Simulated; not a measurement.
# Band structure of MoSe₂

A single layer of MoSe₂ with a hexagonal cell, 3.3 Å from its lowest to its highest nuclei, with a = 3.208 Å in the plane. The bands below were calculated with the LDA functional and spin–orbit coupling (a plane-wave cutoff of 420 eV and 12 × 12 × 1 k-points). Zero is the top of the valence band.

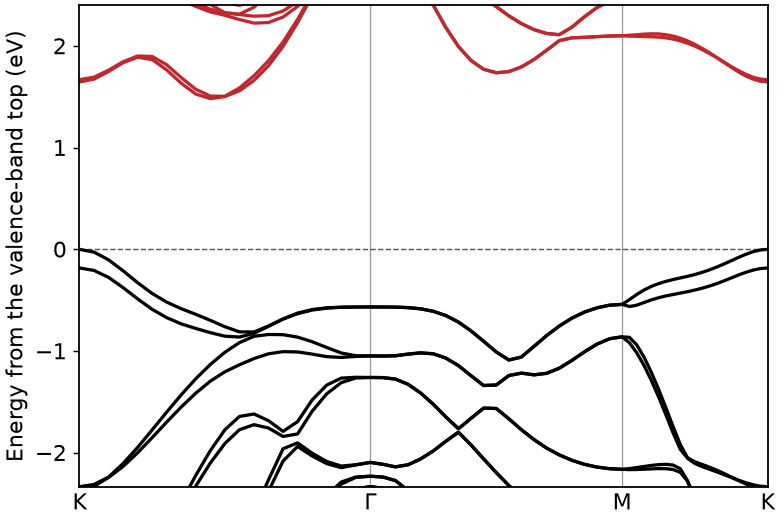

**Where on the path is the highest filled state?** At K.

**Where does the lowest empty state lie?** Between K and Γ (about 45 % of the way from K).

**Is the gap on this path direct, and how large is it?** Indirect, 1.48 eV; the smallest vertical gap is 1.65 eV.

Gaps from LDA tend to fall short of measured ones, often by a third or more.

Measured cost: 70 s on 4 threads of Arm Neoverse V1, shared host (SCF and bands, LDA, spin-orbit, MoSe2, 3 atoms, k-mesh 12×12×1, cutoff 420 eV).
